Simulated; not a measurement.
## K2NiF4: which magnetic order is lowest

Wanted: the moments of K2NiF4 and the energy of each order that was tried.

Program: an electronic-structure code. Level of theory: PBEsol with U = 6 eV on Ni d; plane-wave spin-polarised DFT, collinear, default PAW files, self-consistent single point. Results are calculated unless marked as measured.

**1. Set-up**

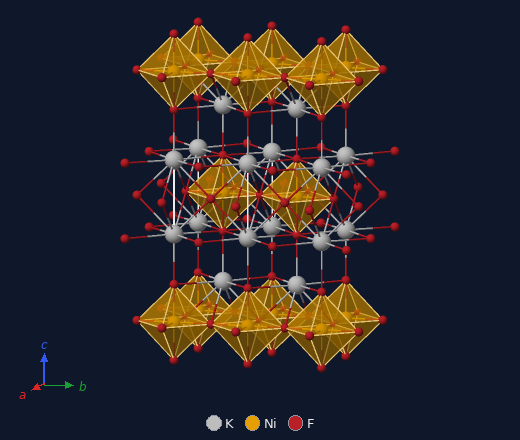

The cell as given, slightly off an axis (potassium light grey, nickel orange, fluorine red). 1×2×1 cells are drawn. This picture shows the conventional cell, with its axes. Some periodic images of atoms are drawn too.

**2. Start 1: ferro +**

The first start has every moment pointing the same way.

File input.yaml:

```yaml
crystal:
  lattice:
    - [-2.003, 2.003, 6.538]
    - [2.003, -2.003, 6.538]
    - [2.003, 2.003, -6.538]
  atoms:
    - { symbol: K, position: [0.352, 0.352, 0.0] }
    - { symbol: K, position: [0.648, 0.648, 0.0] }
    - { symbol: Ni, position: [0.0, 0.0, 0.0], spin: 2.0 }
    - { symbol: F, position: [0.151, 0.151, 0.0] }
    - { symbol: F, position: [0.849, 0.849, 0.0] }
    - { symbol: F, position: [0.0, 0.5, 0.5] }
    - { symbol: F, position: [0.5, 0.0, 0.5] }
magnetization:
  spin_polarized: true
kpoints:
  mp_grid: { grid: [12, 12, 12] }
hamiltonian:
  xc: pbesol
  hubbard:
    sites: [{ species: Ni, l: d, u_eff: 6.0 }]
    projectors: ortho-atomic
scf:
  occupations: { method: fermi_dirac, width: 0.1 }
checkpoint:
  write: ground.run
  compress: false
  write_wavefunctions: false
  write_every: 100000
```

The run is started by

```bash
$ dft run input.yaml --threads 8 --pin off --max-ram 15360MiB --backend cpu --events-out ev --progress --plain --runs-dir out
```

Numbers of over 12 decimals in the logs are rounded to 6 here.

What it wrote:

```text
basis.fft_grid_basis auto: the FFT boxes are laid along the combinations [[1, 0, 1], [0, 1, 1], [0, 0, 1]] of the cell's own vectors, 4.006, 4.006 and 7.125 Å long. The dense box has 27×27×48 points. Along the cell's own vectors, as sized, it would have 48×48×48, 3.16 times as many. Of the 16 symmetry operations that the crystal satisfies within crystal.symmetry.tolerance (time reversal apart; of a slab, those that k [...]
Engine: dft, x86_64-unknown-linux-gnu
Pseudopotentials: kind: paw
Pseudopotential: K, paw, valence charge 9, recommended cutoff 420 eV (normal), K.paw
Pseudopotential: Ni, paw, valence charge 18, recommended cutoff 420 eV (normal), Ni.paw
Pseudopotential: F, paw, valence charge 7, recommended cutoff 420 eV (normal), F.paw
Functional definition: PBEsol
  exchange = pbesol_x
  correlation = pbesol_c
Crystal: 7 atoms, lattice volume = 104.922 Å³
Basis set: ecut = 420 eV, 2041 PW (Γ), FFT grids on a1+a3, a2+a3, a3
Bands: 40, of which v1, the nominal top of the filled ones, is band 32 counted from 1 (31 counted from 0)
Symmetry: 16 space group operations
Space group: I4/mmm (ITA 139), of the structure as read, at distance tolerance 4.7e-5 Å
Magnetic group: BNS 139.531 (UNI 1191), of the structure as read, at distance tolerance 4.7e-5 Å
k-points: 163 of 1728
Non-local potential: K, projectors of the file, l = 0: 3, l = 1: 2, l = 2: 2
Non-local potential: Ni, projectors of the file, l = 0: 3, l = 1: 2, l = 2: 3, l = 3: 1
Non-local potential: F, projectors of the file, l = 0: 2, l = 1: 2, l = 2: 1
PAW form: soft (Blöchl's): semilocal exchange-correlation on the pseudo side does not see the compensation charge
PAW frozen core: K, regenerated for the run's functional, and the local potential with it (the file was generated under x = pbe(κ = 0.804, μ = 0.219515), c = pbe(β = 0.066725))
PAW frozen core: Ni, regenerated for the run's functional, and the local potential with it (the file was generated under x = pbe(κ = 0.804, μ = 0.219515), c = pbe(β = 0.066725))
PAW frozen core: F, regenerated for the run's functional, and the local potential with it (the file was generated under x = pbe(κ = 0.804, μ = 0.219515), c = pbe(β = 0.066725))
PAW one-centre angular grid: K, 110 points (default); XC on 64 Gauss nodes
PAW one-centre angular grid: Ni, 590 points (default); XC on 64 Gauss nodes
PAW one-centre angular grid: F, 110 points (default); XC on 64 Gauss nodes
Initial density: superposition of atomic densities (chi_scale 0.1, normalization cell, long waves kept (reshape's long-wave potential 0.18 eV rms))
Starting moments: Σ|m| = 2 μB on 1 of 7 sites
Initial wavefunctions: pseudopotential atomic-orbital guess
Functional: x = pbesol(κ = 0.804, μ = 0.123457), c = pbesol(β = 0.046)
SCF iter   1: F=—  HF=-12063.633523 eV  |F-HF|=—  |Δ(HF+E_count)|=         —  Δρ=2.66e-1 (↑1.30e-1 ↓2.66e-1)  dr2=1.20e2  dr2_m=7.27e0  M=0.356 μB ∫|m|=0.365 μB  β_m=0.30  ethr=3.10e-3  ⟨swp⟩=8.4  Hψ=59503  notcnv=0
preconditioner: auto → Kerker (q_TF=auto, 2.513 Å⁻¹)  [metal: Δε(μ)=0.000 eV  Ē_g=14.758 eV  σ=0.100 eV  W_gap=0.00  n_scr=32 (ndim 8)  ℏωp=26.1 eV  f_vac=0.056  D(μ)=7.77/eV (n_scr^D=86)]
spin=Collinear: Kerker preconditioning applied to the charge; magnetization (m = ρ↑ − ρ↓) channel mixes plain (no charge-response kernel on spin).
SCF iter   2: F=—  HF=-12042.341984 eV  |F-HF|=—  |Δ(HF+E_count)|=    2.13e1  Δρ=4.75e-2 (↑3.13e-2 ↓4.75e-2)  dr2=5.26e0  dr2_m=2.35e-1  M=1.535 μB ∫|m|=1.542 μB  β_m=0.30  ethr=3.10e-3  ⟨swp⟩=4.0  Hψ=36225  notcnv=0  defer=744
SCF iter   3: F=—  HF=-12041.688825 eV  |F-HF|=—  |Δ(HF+E_count)|=   6.53e-1  Δρ=3.96e-2 (↑2.39e-2 ↓3.96e-2)  dr2=2.08e0  dr2_m=4.73e-1  M=1.895 μB ∫|m|=1.912 μB  β_m=1.00  ethr=3.10e-3  ⟨swp⟩=2.4  Hψ=25386  notcnv=0  defer=736
SCF iter   4: F=—  HF=-12041.830074 eV  |F-HF|=—  |Δ(HF+E_count)|=   1.41e-1  Δρ=1.60e-2 (↑1.37e-2 ↓1.60e-2)  dr2=7.00e-1  dr2_m=8.30e-2  M=1.999 μB ∫|m|=2.037 μB  β_m=1.00  ethr=3.10e-3  ⟨swp⟩=3.0  Hψ=26901  notcnv=0  defer=745
SCF iter   5: F=—  HF=-12042.374850 eV  |F-HF|=—  |Δ(HF+E_count)|=   5.45e-1  Δρ=1.06e-2 (↑6.23e-3 ↓1.06e-2)  dr2=3.12e-1  dr2_m=1.92e-2  M=2.000 μB ∫|m|=2.044 μB  β_m=1.00  ethr=1.09e-3  ⟨swp⟩=3.7  Hψ=26462  notcnv=0  defer=733
SCF iter   6: F=—  HF=-12042.694919 eV  |F-HF|=—  |Δ(HF+E_count)|=   3.20e-1  Δρ=7.61e-3 (↑5.67e-3 ↓7.61e-3)  dr2=2.66e-1  dr2_m=2.14e-3  M=2.000 μB ∫|m|=2.042 μB  β_m=0.30  ethr=4.88e-4  ⟨swp⟩=2.1  Hψ=15329  notcnv=0  defer=723
Mixer restart at iter 6: flushing history
spin-set hold released at iteration 6 (site moments contracting): the magnetisation degrees of freedom join the quasi-Newton model from the next iteration; the mixer history was flushed
SCF iter   7: F=—  HF=-12042.901262 eV  |F-HF|=—  |Δ(HF+E_count)|=   2.06e-1  Δρ=6.04e-3 (↑3.85e-3 ↓6.04e-3)  dr2=1.92e-1  dr2_m=3.01e-3  M=2.000 μB ∫|m|=2.042 μB  β_m=0.65  ethr=4.16e-4  ⟨swp⟩=1.0  Hψ=12926  notcnv=0  defer=723
SCF iter   8: F=—  HF=-12043.093554 eV  |F-HF|=—  |Δ(HF+E_count)|=   1.92e-1  Δρ=2.07e-3 (↑1.55e-3 ↓2.07e-3)  dr2=5.69e-2  dr2_m=6.80e-4  M=2.000 μB ∫|m|=2.038 μB  β_m=0.74  ethr=2.99e-4  ⟨swp⟩=2.7  Hψ=25587  notcnv=0  defer=732
SCF iter   9: F=—  HF=-12043.083521 eV  |F-HF|=—  |Δ(HF+E_count)|=   1.00e-2  Δρ=2.05e-3 (↑1.90e-3 ↓2.05e-3)  dr2=2.86e-2  dr2_m=4.32e-5  M=2.000 μB ∫|m|=2.035 μB  β_m=0.79  ethr=8.89e-5  ⟨swp⟩=2.0  Hψ=19462  notcnv=0  defer=741
[...]
SCF iter  15: F=—  HF=-12043.072225 eV  |F-HF|=—  |Δ(HF+E_count)|=   1.44e-5  Δρ=6.68e-5 (↑6.57e-5 ↓6.68e-5)  dr2=1.09e-5  dr2_m=1.93e-8  M=2.000 μB ∫|m|=2.036 μB  β_m=0.83  ethr=4.16e-8  ⟨swp⟩=2.0  Hψ=20920  notcnv=0  defer=767
SCF iter  16: F=—  HF=-12043.072225 eV  |F-HF|=—  |Δ(HF+E_count)|=   7.66e-7  Δρ=1.15e-5 (↑7.73e-6 ↓1.15e-5)  dr2=3.12e-7  dr2_m=9.56e-9  M=2.000 μB ∫|m|=2.036 μB  β_m=0.91  ethr=1.71e-8  ⟨swp⟩=2.0  Hψ=20797  notcnv=0  defer=761
iter 17 met the thresholds in force, and the SCF goes on: an eigenvalue changes by 1.21 meV, over its tolerance of 0.50 meV (output.eigenvalues, Limitations)
SCF iter  17: F=-12043.072225 eV  HF=-12043.072225 eV  |F-HF|=3.79e-8  |Δ(HF+E_count)|=   2.41e-7  Δρ=4.65e-6 (↑3.39e-6 ↓4.65e-6)  dr2=8.22e-8  dr2_m=1.01e-9  M=2.000 μB ∫|m|=2.036 μB  β_m=0.96  ethr=1.56e-10  ⟨swp⟩=2.6  Hψ=27345  notcnv=0
iter 18 met the thresholds in force, and the SCF goes on: an eigenvalue changes by 0.15 meV, over its tolerance of 0.06 meV (output.eigenvalues, Limitations)
SCF iter  18: F=-12043.072225 eV  HF=-12043.072225 eV  |F-HF|=4.01e-9  |Δ(HF+E_count)|=   6.90e-8  Δρ=9.59e-7 (↑6.61e-7 ↓9.59e-7)  dr2=1.67e-9  dr2_m=3.01e-10  M=2.000 μB ∫|m|=2.036 μB  β_m=1.00  ethr=1.28e-10  ⟨swp⟩=1.0  Hψ=33775  notcnv=0
Mixer restart at iter 18: flushing history
SCF iter  19: F=-12043.072225 eV  HF=-12043.072225 eV  |F-HF|=2.82e-9  |Δ(HF+E_count)|=   5.96e-9  Δρ=1.14e-6 (↑9.64e-7 ↓1.14e-6)  dr2=2.55e-9  dr2_m=4.70e-11  M=2.000 μB ∫|m|=2.036 μB  ethr=2.62e-12  ⟨swp⟩=1.0  Hψ=36994  notcnv=0
SCF 1 converged in 19 iterations: F = -12043.072225 eV  dr2 = 2.55e-9
  greatest PAW one-centre occupation: 1.002 electrons in one spin orbital (limit 2), on the Ni atom at site 2 (counted from 0), in its partial waves of l = 1
Symmetry: 8 space group operations
k-points: 242 of 1728
Initial density: read from a saved state, or passed on in memory by an earlier SCF of this step, an earlier step, the calling program or the single point that the run made first
Starting moments: Σ|m| = 2 μB on 1 of 7 sites; this step starts from the density that it was given
Initial wavefunctions: those read from a saved state, or passed on in memory by an earlier step or the calling program
iter 1 solved again at ethr=3.99e-12 eV; its pass at ethr=1.56e-6 eV (dr2=2.56e-9 eV) is discarded
SCF iter   1: F=—  HF=-12043.072225 eV  |F-HF|=—  |Δ(HF+E_count)|=         —  Δρ=1.14e-6 (↑9.64e-7 ↓1.14e-6)  dr2=2.56e-9  dr2_m=4.73e-11  M=2.000 μB ∫|m|=2.036 μB  ethr=3.99e-12  ⟨swp⟩=1.0  Hψ=97232  notcnv=0
preconditioner: auto → Resta (q_TF=auto, 2.513 Å⁻¹)  ε∞=3.5  [insulator: Δε(μ)=3.979 eV  Ē_g=17.272 eV  σ=0.100 eV  W_gap=1.00  n_scr=32 (ndim 8)  ℏωp=27.1 eV  f_vac=0.134  D(μ)=0.00/eV (n_scr^D=0)  ε∞_Penn≈3.5]
spin=Collinear: Resta preconditioning applied to the charge; magnetization (m = ρ↑ − ρ↓) channel mixes plain (no charge-response kernel on spin).
an SCF along what the orbitals of the run's state read of its open shells (or to have them read: on a GPU, or by another smearing), with 8 of the crystal's symmetry operations given up (242 k-points in place of 163), reached no lower state that the run goes on to. This is no proof of a minimum
SCF converged after 19 iterations
an eigenvalue changed by more than its tolerance at an iteration that met the thresholds in force, so the SCF went on 2 times, its first undamped step at iteration 18: the last check found none over its tolerance
Magnetization: 2.0000 μB (33.0000 up, 31.0000 down)
Absolute magnetization: 2.0345 μB (∫|ρ↑−ρ↓|, with the PAW one-centre terms)
Spin contamination: 0.0014 ħ² per cell (⟨S²⟩ above its minimum at these occupations)
Per-site moments (μB) at R_I (Å): [(0.000441968, 1.08416385), (0.000441968, 1.08416385), (1.739620, 0.81447135), (0.032796, 0.81447135), (0.032796, 0.814471), (0.051703, 0.826238), (0.051703, 0.826238)]
Free energy (F): -12043.072225 eV
Harris-Foulkes:  -12043.072225 eV  (|F-HF|=2.82e-9)
Internal energy: -12043.072225 eV  (E = F + TS)
E sigma→0 (E₀):  -12043.072225 eV
Fermi energy:    5.993942 eV
--- Per-component energies (eV) ---
  E_band       = -812.105253
  E_kinetic    = 1607.452738
  E_local      = -9554.129532  (includes V_loc(G=0)·N_el)
  E_nonlocal   = 966.176024
  E_hartree    = 3938.739228
  E_xc         = -664.230480
  E_vxc        = -840.031415  (∫ρ·V_xc dr)
  E_hubbard    = 0.647824  (on-site DFT+U / exact-exchange correction)
  E_vhub       = -23.359439  (the Hubbard potential's part of the band-sum identity)
  E_paw        = -3894.366206  (= ΣΔE_a)
  E_vpaw       = -845.695389  (= ΣTr[D̂ρ^β])
  E_aug_tail   = 0.008753  (compensation charges beyond the density's cutoff)
  E_ewald      = -4443.953403
  E_core_change = 0.582830  (= ΣΔE_core)
  E_smearing   = -0.000000  (= −TS)
  E_closure    = -0.000000  (closes the sum)
  Σ components = -12043.072225   (vs F -12043.072225, Δ=0.00e0)
Occupation matrices written to <dir>
```

The job ended after 30 s (8 threads of Intel Xeon at 2.70GHz, shared host; peak memory 3.4 GiB; 3.4 min of CPU time).

Site moment by atom:

```tsv
atom	site moment (μB)
K1	0.00
K2	0.00
Ni3	1.74
F4	0.03
F5	0.03
F6	0.05
F7	0.05
```

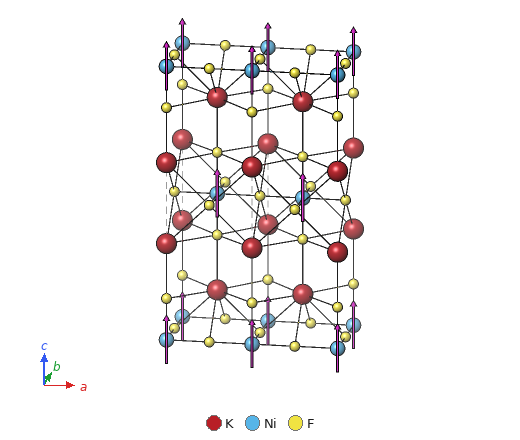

Site moment as arrows, the longest 1.74 μB. Up and down stand for the sign. Arrows give size and sign along the axis of quantisation, drawn up and down the page. 2×1×1 conventional cells are drawn. Some periodic images of atoms are drawn too.

The run ends ferromagnetic, with moments up to 1.74 μB.

**3. Start 2: antiferro q=(0,0,1/2) +−**

Wavevectors q are in fractions of the reciprocal vectors of the first cell as typed.

Now an order with opposed moments, at the same cutoff and smearing.

The shells start from the occupation matrices of the lowest run so far, in the hope that the orders share one orbital state.

The cell is doubled to 14 atoms to hold this order.

File input.yaml:

```yaml
crystal:
  lattice:
    - [-2.003, 2.003, 6.538]
    - [2.003, -2.003, 6.538]
    - [4.006, 4.006, -13.076]
  atoms:
    - { symbol: K, position: [0.352, 0.352, 0.0] }
    - { symbol: K, position: [0.352, 0.352, 0.5] }
    - { symbol: K, position: [0.648, 0.648, 0.0] }
    - { symbol: K, position: [0.648, 0.648, 0.5] }
    - { symbol: Ni, position: [0.0, 0.0, 0.0], spin: 2.0 }
    - { symbol: Ni, position: [0.0, 0.0, 0.5], spin: -2.0 }
    - { symbol: F, position: [0.151, 0.151, 0.0] }
    - { symbol: F, position: [0.151, 0.151, 0.5] }
    - { symbol: F, position: [0.849, 0.849, 0.0] }
    - { symbol: F, position: [0.849, 0.849, 0.5] }
    - { symbol: F, position: [0.0, 0.5, 0.25] }
    - { symbol: F, position: [0.0, 0.5, 0.75] }
    - { symbol: F, position: [0.5, 0.0, 0.25] }
    - { symbol: F, position: [0.5, 0.0, 0.75] }
magnetization:
  spin_polarized: true
kpoints:
  mp_grid: { grid: [12, 12, 6] }
hamiltonian:
  xc: pbesol
  hubbard:
    occupation_matrices:
      a2_more:
        matrix:
          - [0.9977, 0.0, 0.0, 0.0, 0.0]
          - [0.0, 0.998, 0.0, 0.0, 0.0]
          - [0.0, 0.0, 0.998, 0.0, 0.0]
          - [0.0, 0.0, 0.0, 0.9977, 0.0]
          - [0.0, 0.0, 0.0, 0.0, 0.998]
      a2_less:
        matrix:
          - [0.1292, 0.0, 0.0, 0.0, 0.0]
          - [0.0, 0.998, 0.0, 0.0, 0.0]
          - [0.0, 0.0, 0.998, 0.0, 0.0]
          - [0.0, 0.0, 0.0, 0.1015, 0.0]
          - [0.0, 0.0, 0.0, 0.0, 0.998]
    sites:
      - { site: 4, l: d, u_eff: 6.0, starting_ns: [{ spin: up, occupation_matrix: a2_more }, { spin: down, occupation_matrix: a2_less }] }
      - { site: 5, l: d, u_eff: 6.0, starting_ns: [{ spin: up, occupation_matrix: a2_less }, { spin: down, occupation_matrix: a2_more }] }
    projectors: ortho-atomic
scf:
  occupations: { method: fermi_dirac, width: 0.1 }
  lower_state_search: "off"
checkpoint:
  write: ground.run
  compress: false
  write_wavefunctions: false
  write_every: 100000
```

What it wrote:

```text
[...]
Crystal: 14 atoms, lattice volume = 209.844 Å³
Basis set: ecut = 420 eV, 4087 PW (Γ), FFT grids on a1+a2+a3, a2, −a1+a2
Bands: 80, of which v1, the nominal top of the filled ones, is band 64 counted from 1 (63 counted from 0)
Symmetry: 8 space group operations
[...]
k-points: 154 of 864
[...]
Starting moments: Σ|m| = 4 μB on 2 of 14 sites
Starting magnetic order: antiferromagnet; a translation exchanges its spin sublattices: spin-degenerate at every k-point
[...]
SCF iter   1: F=—  HF=-24122.917445 eV  |F-HF|=—  |Δ(HF+E_count)|=         —  Δρ=2.05e-1 (↑2.05e-1 ↓2.05e-1)  dr2=2.30e2  dr2_m=1.35e1  M=0.000 μB ∫|m|=0.475 μB  β_m=0.30  ethr=3.10e-3  ⟨swp⟩=6.4  Hψ=49903  notcnv=0  defer=1088
[...]
SCF iter  15: F=-24086.247429 eV  HF=-24086.247429 eV  |F-HF|=2.18e-11  |Δ(HF+E_count)|=   9.41e-9  Δρ=1.89e-7 (↑1.89e-7 ↓1.89e-7)  dr2=2.30e-10  dr2_m=5.57e-13  M=0.000 μB ∫|m|=3.901 μB  ethr=2.87e-12  ⟨swp⟩=1.0  Hψ=32525  notcnv=0
SCF 1 converged in 15 iterations: F = -24086.247429 eV  dr2 = 2.30e-10
[...]
SCF converged after 15 iterations
[...]
Magnetization: 0.0000 μB (64.0000 up, 64.0000 down)
Absolute magnetization: 3.8991 μB (∫|ρ↑−ρ↓|, with the PAW one-centre terms)
[...]
Per-site moments (μB) at R_I (Å): [(0.000616246, 1.08416385), (-0.000616246, 1.08416385), (0.000616246, 1.08416385), (-0.000616246, 1.08416385), (1.714584, 0.81447135), (-1.714584, 0.81447135), (0.030017, 0.81447135), (-0.030017, 0.81447135), (0.030017, 0.814471), (-0.030017, 0.814471), (1.9811305591751672e-16, 0.826238), (-1.805207549484272e-16, 0.826238), (-1.637646534016792e-16, 0.826238), (1.715140927047583e-16, 0.826238)]
Free energy (F): -24086.247429 eV
[...]
Internal energy: -24086.247429 eV  (E = F + TS)
E sigma→0 (E₀):  -24086.247429 eV
Fermi energy:    5.954713 eV
[...]
--- Specified on-site occupations, and those of the state reported ---
  electrons in the specified blocks: 16.4282 specified, 16.4692 found
  site 5 (l=d) ↑: largest change of an orbital's occupation 0.0150; electrons 3.2247 specified, 3.2447 found; spectral distance 0.0156
  site 4 (l=d) ↓: largest change of an orbital's occupation 0.0150; electrons 3.2247 specified, 3.2447 found; spectral distance 0.0156
[...]
Occupation matrices written to <dir>
```

Run time: 36 s. Hardware: 8 threads; peak memory 3.7 GiB.

Site moment by atom:

```tsv
atom	site moment (μB)
K1	0.00
K2	0.00
K3	0.00
K4	0.00
Ni5	1.71
Ni6	-1.71
F7	0.03
F8	-0.03
F9	0.03
F10	-0.03
F11	0.00
F12	0.00
F13	0.00
F14	0.00
```

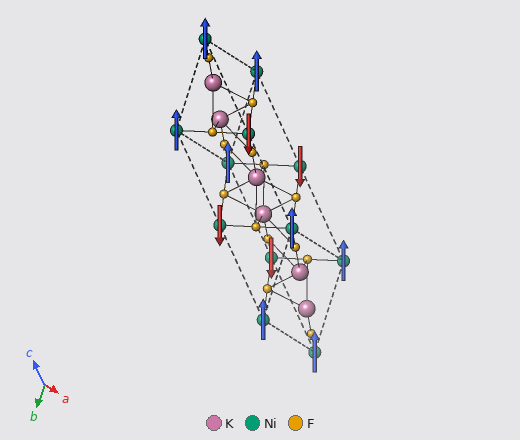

Site moment as arrows, the longest 1.71 μB. Up and down stand for the sign. Arrows give size and sign along the axis of quantisation, drawn up and down the page. The two directions have two colours. Some periodic images of atoms are drawn too.

The run ends antiferromagnetic, with moments up to 1.71 μB, 7.36 meV an atom below the first run in free energy.

(Part 1 of 2 ends here.)

[Logs and program files are shortened in this print: banners, set-up blocks, solver, clock and traceback lines can be left out without a mark of their own.]

[Logs are printed without paths, hosts, clocks, repeated set-up lines and the standing remarks that a program may print on its own settings, such as how far it seeks lower states.]

[Hosts, paths, dates, database ids (printed as entryN), source tags and the programs' standing remarks are cut or masked in the printed files.]

[Where a cell is said to come from a database of computed structures, the database is the Materials Project.]
